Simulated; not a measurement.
# CH5Cl2GaS: single points with varied inputs, part 2 of 2

Gaussian basis; the settings change from run to run. Earlier steps stand in the parts before.

**6. r2SCANh/6-31G**

Contents of in.yaml:

```yaml
crystal:
  periodic: [false, false, false]
  atoms:
    - {symbol: C, position_ang: [-1.334213, 0.140073, 0.673390]}
    - {symbol: Ga, position_ang: [-0.184653, 0.312069, -0.898944]}
    - {symbol: S, position_ang: [2.142912, -0.514026, -0.138524]}
    - {symbol: Cl, position_ang: [-0.343630, -1.119893, -2.521396]}
    - {symbol: Cl, position_ang: [0.529394, 2.266954, -1.512797]}
    - {symbol: H, position_ang: [-1.399144, -0.901277, 0.991914]}
    - {symbol: H, position_ang: [-0.959211, 0.751605, 1.495263]}
    - {symbol: H, position_ang: [-2.338836, 0.484700, 0.420660]}
    - {symbol: H, position_ang: [1.751459, -1.643266, 0.477741]}
    - {symbol: H, position_ang: [2.219121, 0.171763, 1.015593]}
basis:
  gaussian: {orbitals: 6-31G}
hamiltonian: {xc: {name: r2SCANh}}
```

Command:

```sh
dft run in.yaml --threads 4 --pin off --events-out ev --progress --plain --max-ram 11315MiB
```

The log of the run:

```text
Functional definition: r2SCANh
  name "r2SCANh"
  cite "Bursch, Neugebauer, Ehlert & Grimme, J. Chem. Phys. 156, 134105 (2022) doi:10.1063/5.0086040"
  cite "Furness, Kaplan, Ning, Perdew & Sun, J. Phys. Chem. Lett. 11, 8208 (2020) doi:10.1021/acs.jpclett.0c02405"
  cite "Furness, Kaplan, Ning, Perdew & Sun, J. Phys. Chem. Lett. 11, 9248 (2020) doi:10.1021/acs.jpclett.0c03077"
  parent r2scan
  parameter a = 0.1
  parameter k0 = 0.174
  parameter k1 = 0.065
  parameter a1 = 4.9479
  exchange = (1 - a)*r2scan_x(k0 = k0, k1 = k1, a1 = a1) + a*exact_x
  correlation = r2scan_c
963 factors; integrals over basis functions are off by at most 2.8e-4 eV
mean field evaluation 1: about -89358.8169 eV, gradient 4.8e1 eV
mean field evaluation 2: about -89356.1327 eV, gradient 5.7e1 eV
mean field evaluation 4: about -89364.3934 eV, gradient 1.4e0 eV
mean field evaluation 8: about -89364.4278 eV, gradient 2.4e-2 eV
mean field -89364.42783810 eV, -3284.0821496655 hartree, gradient 1.9e-5 eV, S^2 0.000000; 0 other end points of the search recorded, 0 dependent functions left out
reference -89364.42785146 eV, -3284.0821501565 hartree; 46, 46 occupied and 41, 41 virtual orbitals, 963 factors
Total energy: -89364.42785146 eV, -3284.0821501565 hartree
```

Run time: 3.1 s. Hardware: 4 threads of Arm Neoverse V1, shared host.

**7. PBE0/ANO-RCC-VTZP**

Set apart from the defaults: finite nuclei, a point charge of 1.00 e beside it, D3(BJ) dispersion, high accuracy.

Edit in.yaml of step 6 so:

```diff
@@ -14,3 +14,5 @@
 basis:
-  gaussian: {orbitals: 6-31G}
-hamiltonian: {xc: {name: r2SCANh}}
+  gaussian: {orbitals: ANO-RCC-VTZP, nuclear_model: gaussian, point_charges: [{charge: 1.00, position_ang: [6.901, 0.112, 0.544]}]}
+hamiltonian: {xc: {name: PBE0}, dispersion: d3bj}
+accuracy: high
+output: {forces: true}
```

Same command.

The log of the run:

```text
Functional definition: PBE0
  name "PBE0"
  cite "Adamo & Barone, J. Chem. Phys. 110, 6158 (1999) doi:10.1063/1.478522"
  cite "Perdew, Burke & Ernzerhof, Phys. Rev. Lett. 77, 3865 (1996) doi:10.1103/PhysRevLett.77.3865"
  parent pbe
  parameter a = 0.25
  parameter kappa = 0.804
  parameter beta = 0.06672455060314922
  exchange = (1 - a)*pbe_x(kappa = kappa, mu = beta*pi^2/3) + a*exact_x
  correlation = pbe_c(beta = beta)
4568 factors; integrals over basis functions are off by at most 4.4e-9 eV
mean field evaluation 1: about -89980.9454 eV, gradient 5.7e1 eV
mean field evaluation 2: about -89977.1654 eV, gradient 7.2e1 eV
mean field evaluation 4: about -89987.6218 eV, gradient 3.1e0 eV
mean field evaluation 8: about -89987.7662 eV, gradient 5.6e-1 eV
mean field evaluation 16: about -89987.7671 eV, gradient 1.3e-4 eV
mean field -89987.76707922 eV, -3306.9894442622 hartree, gradient 5.9e-8 eV, S^2 0.000000; 0 other end points of the search recorded, 0 dependent functions left out
the calculation of the forces begins
reference -89987.76708480 eV, -3306.9894444673 hartree; 46, 46 occupied and 199, 199 virtual orbitals, 4568 factors
Total energy: -89988.03708991 eV, -3306.9993669719 hartree
Relativity: scalar
Atom 0 at    -1.334213     0.140073     0.673390 Å, force     0.178737    -0.026887    -0.016335 eV/Å
Atom 1 at    -0.184653     0.312069    -0.898944 Å, force    -0.622723     0.086144    -0.122869 eV/Å
Atom 2 at     2.142912    -0.514026    -0.138524 Å, force     0.232718    -0.059053     0.043883 eV/Å
Atom 3 at    -0.343630    -1.119893    -2.521396 Å, force     0.133593     0.105473     0.163453 eV/Å
Atom 4 at     0.529394     2.266954    -1.512797 Å, force     0.102458    -0.119143     0.061646 eV/Å
Atom 5 at    -1.399144    -0.901277     0.991914 Å, force     0.005301     0.032708    -0.033302 eV/Å
Atom 6 at    -0.959211     0.751605     1.495263 Å, force    -0.013343    -0.007811    -0.034652 eV/Å
Atom 7 at    -2.338836     0.484700     0.420660 Å, force     0.074456    -0.002402    -0.058161 eV/Å
Atom 8 at     1.751459    -1.643266     0.477741 Å, force     0.005849    -0.020075     0.014993 eV/Å
Atom 9 at     2.219121     0.171763     1.015593 Å, force    -0.105718     0.003055     0.033217 eV/Å
Dipole moment:     0.003034    -0.371280     0.915192 e Å
```

Wall time 6.4 min (4 threads of Arm Neoverse V1, shared host); peak memory 2.5 GiB.

Largest force 0.641 eV/Å, dipole 4.74 D.

**8. B2GP-PLYP/def2-TZVPP**

Options: a point charge of 2.00 e beside it.

Edit in.yaml of step 7 so:

```diff
@@ -14,5 +14,3 @@
 basis:
-  gaussian: {orbitals: ANO-RCC-VTZP, nuclear_model: gaussian, point_charges: [{charge: 1.00, position_ang: [6.901, 0.112, 0.544]}]}
-hamiltonian: {xc: {name: PBE0}, dispersion: d3bj}
-accuracy: high
-output: {forces: true}
+  gaussian: {orbitals: def2-TZVPP, point_charges: [{charge: 2.00, position_ang: [5.993, -0.959, -0.944]}]}
+hamiltonian: {xc: {name: B2GP-PLYP}}
```

The command is unchanged.

The log of the run:

```text
Functional definition: B2GP-PLYP
  name "B2GP-PLYP"
  cite "Karton, Tarnopolsky, Lamère, Schatz & Martin, J. Phys. Chem. A 112, 12868 (2008) doi:10.1021/jp801805p"
  cite "Becke, Phys. Rev. A 38, 3098 (1988) doi:10.1103/PhysRevA.38.3098"
  cite "Lee, Yang & Parr, Phys. Rev. B 37, 785 (1988) doi:10.1103/PhysRevB.37.785"
  parameter a = 0.65
  parameter c = 0.36
  exchange = (1 - a)*b88_x + a*exact_x
  correlation = (1 - c)*lyp_c + c*(mp2_os + mp2_ss)
1618 factors; integrals over basis functions are off by at most 1.2e-3 eV
mean field evaluation 1: about -89338.8178 eV, gradient 4.0e1 eV
mean field evaluation 2: about -89338.9268 eV, gradient 4.0e1 eV
mean field evaluation 4: about -89342.6843 eV, gradient 4.8e0 eV
mean field evaluation 8: about -89342.7185 eV, gradient 3.6e-1 eV
mean field evaluation 16: about -89342.7189 eV, gradient 1.2e-4 eV
mean field -89342.71885757 eV, -3283.2843593460 hartree, gradient 3.2e-6 eV, S^2 0.000000; 0 other end points of the search recorded, 0 dependent functions left out
25 core orbitals not correlated: weight in the atoms' cores, before any rotation towards them, 1.000 or more for the frozen orbitals, at most 0.000 for the correlated occupied ones
reference -89342.71900216 eV, -3283.2843646595 hartree; 21, 21 occupied and 229, 229 virtual orbitals, 1618 factors
second order -30.77501934 eV of doubles, -0.00000000 eV of singles
Total energy: -89353.79800912 eV, -3283.6915106557 hartree
```

It took 11 s on 4 threads of Arm Neoverse V1, shared host; peak memory 0.83 GiB.

**9. r2SCAN0/def2-TZVP**

Set apart from the defaults: coordinates scaled by 1.25, D3(BJ) dispersion, relativity set to none, the search for lower states set to light.

Contents of in.yaml:

```yaml
crystal:
  periodic: [false, false, false]
  atoms:
    - {symbol: C, position_ang: [-1.667766, 0.175092, 0.841738]}
    - {symbol: Ga, position_ang: [-0.230816, 0.390086, -1.123681]}
    - {symbol: S, position_ang: [2.678640, -0.642533, -0.173155]}
    - {symbol: Cl, position_ang: [-0.429537, -1.399867, -3.151745]}
    - {symbol: Cl, position_ang: [0.661742, 2.833693, -1.890996]}
    - {symbol: H, position_ang: [-1.748930, -1.126596, 1.239893]}
    - {symbol: H, position_ang: [-1.199014, 0.939506, 1.869079]}
    - {symbol: H, position_ang: [-2.923545, 0.605875, 0.525824]}
    - {symbol: H, position_ang: [2.189324, -2.054083, 0.597176]}
    - {symbol: H, position_ang: [2.773901, 0.214704, 1.269492]}
basis:
  gaussian: {orbitals: def2-TZVP}
hamiltonian: {xc: {name: r2SCAN0}, dispersion: d3bj, pseudopotentials: {relativity: none}}
scf: {lower_state_search: light}
```

Launched as before.

The log of the run:

```text
Warning: the engine holds no damping parameters fitted to this dispersion correction and functional, so the run takes those fitted to r2scan0 beside the three-body term, which d3bj leaves out (hamiltonian.dispersion, under Limitations)
Functional definition: r2SCAN0
  name "r2SCAN0"
  cite "Bursch, Neugebauer, Ehlert & Grimme, J. Chem. Phys. 156, 134105 (2022) doi:10.1063/5.0086040"
  cite "Furness, Kaplan, Ning, Perdew & Sun, J. Phys. Chem. Lett. 11, 8208 (2020) doi:10.1021/acs.jpclett.0c02405"
  cite "Furness, Kaplan, Ning, Perdew & Sun, J. Phys. Chem. Lett. 11, 9248 (2020) doi:10.1021/acs.jpclett.0c03077"
  parent r2scan
  parameter a = 0.25
  parameter k0 = 0.174
  parameter k1 = 0.065
  parameter a1 = 4.9479
  exchange = (1 - a)*r2scan_x(k0 = k0, k1 = k1, a1 = a1) + a*exact_x
  correlation = r2scan_c
1620 factors; their error is unknown
mean field evaluation 1: about -89364.6161 eV, gradient 4.3e1 eV
mean field evaluation 2: about -89357.6387 eV, gradient 6.9e1 eV
mean field evaluation 4: about -89369.6937 eV, gradient 2.6e0 eV
mean field evaluation 8: about -89369.7005 eV, gradient 2.0e-1 eV
mean field evaluation 16: about -89369.9820 eV, gradient 1.2e-4 eV
mean field -89369.98201911 eV, -3284.2862620526 hartree, gradient 5.4e-5 eV, S^2 0.000000; 0 other end points of the search recorded, 0 dependent functions left out
reference -89369.98203062 eV, -3284.2862624759 hartree; 46, 46 occupied and 174, 174 virtual orbitals, 1620 factors
Total energy: -89370.07863109 eV, -3284.2898124775 hartree
```

Wall time 7.5 s (4 threads of Arm Neoverse V1, shared host); peak memory 0.65 GiB.

**10. B97/def2-mTZVPP**

Options: finite nuclei, a point charge of 2.00 e beside it.

Contents of in.yaml:

```yaml
crystal:
  periodic: [false, false, false]
  atoms:
    - {symbol: C, position_ang: [-1.334213, 0.140073, 0.673390]}
    - {symbol: Ga, position_ang: [-0.184653, 0.312069, -0.898944]}
    - {symbol: S, position_ang: [2.142912, -0.514026, -0.138524]}
    - {symbol: Cl, position_ang: [-0.343630, -1.119893, -2.521396]}
    - {symbol: Cl, position_ang: [0.529394, 2.266954, -1.512797]}
    - {symbol: H, position_ang: [-1.399144, -0.901277, 0.991914]}
    - {symbol: H, position_ang: [-0.959211, 0.751605, 1.495263]}
    - {symbol: H, position_ang: [-2.338836, 0.484700, 0.420660]}
    - {symbol: H, position_ang: [1.751459, -1.643266, 0.477741]}
    - {symbol: H, position_ang: [2.219121, 0.171763, 1.015593]}
basis:
  gaussian: {orbitals: def2-mTZVPP, nuclear_model: gaussian, point_charges: [{charge: 2.00, position_ang: [4.829, -0.667, 0.266]}]}
hamiltonian: {xc: {name: B97}}
```

Launched as before.

The log of the run:

```text
Functional definition: B97
  name "B97"
  cite "Becke, J. Chem. Phys. 107, 8554 (1997) doi:10.1063/1.475007"
  parameter cx = 0.1943
  parameter cx0 = 0.8094
  parameter cx1 = 0.5073
  parameter cx2 = 0.7481
  parameter css0 = 0.1737
  parameter css1 = 2.3487
  parameter css2 = -2.4868
  parameter cos0 = 0.9454
  parameter cos1 = 0.7471
  parameter cos2 = -4.5961
  exchange = spin_sum(e_x_unif_s*poly(b97_u_x, cx0, cx1, cx2)) + cx*exact_x
  correlation = spin_sum(e_c_pw_same_spin*poly(b97_u_same, css0, css1, css2))
      + integral(e_c_pw_opposite_spin*poly(b97_u_opposite, cos0, cos1, cos2))
1473 factors; integrals over basis functions are off by at most 1.1e-3 eV
mean field evaluation 1: about -89369.8956 eV, gradient 5.6e1 eV
mean field evaluation 2: about -89362.9119 eV, gradient 7.4e1 eV
mean field evaluation 4: about -89376.4461 eV, gradient 3.4e0 eV
mean field evaluation 8: about -89376.5433 eV, gradient 4.1e-1 eV
mean field evaluation 16: about -89376.5437 eV, gradient 8.6e-5 eV
mean field -89376.54366240 eV, -3284.5273979961 hartree, gradient 8.6e-5 eV, S^2 0.000000; 0 other end points of the search recorded, 0 dependent functions left out
reference -89376.54368865 eV, -3284.5273989606 hartree; 46, 46 occupied and 115, 115 virtual orbitals, 1473 factors
Total energy: -89376.54368865 eV, -3284.5273989606 hartree
```

It took 6.5 s on 4 threads of Arm Neoverse V1, shared host.

**11. All runs side by side**

```tsv
level	charge	multiplicity	geometry	functions	energy (eV)	time
wB97X-V/def2-SVP	0	3	scaled	125	-89342.348	48 s
revPBE0/6-31G*	0	1	shaken	117	-89360.725	2 s
CAM-B3LYP/def2-mTZVPP	1	2	relaxed	161	-89375.672	43 s
HF/cc-pVTZ	0	1	scaled	245	-89272.844	2.5 s
r2SCANh/6-31G	0	1	relaxed	87	-89364.428	3.1 s
PBE0/ANO-RCC-VTZP	0	1	relaxed, point charge	245	-89988.037	6.4 min
B2GP-PLYP/def2-TZVPP	0	1	relaxed, point charge	275	-89353.798	11 s
r2SCAN0/def2-TZVP	0	1	scaled	220	-89370.079	7.5 s
B97/def2-mTZVPP	0	1	relaxed, point charge	161	-89376.544	6.5 s
```

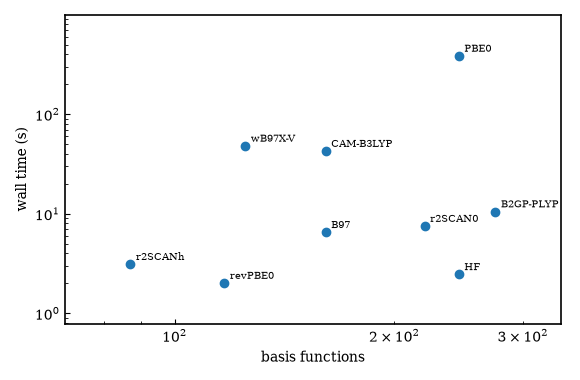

Wall time against the number of basis functions (shared host).

**12. What came out**

What follows sums up all 2 parts.

| quantity | value |
| --- | --- |
| runs | 9 |
| quickest | revPBE0/6-31G*, 2 s |
| slowest | PBE0/ANO-RCC-VTZP, 6.4 min |

What this shows: The runs differ in state or geometry as well as level, so their energies can't be set against each other. Run time spans a factor of 191, from revPBE0/6-31G* to PBE0/ANO-RCC-VTZP. The jobs differ in tasks and options as well as level.
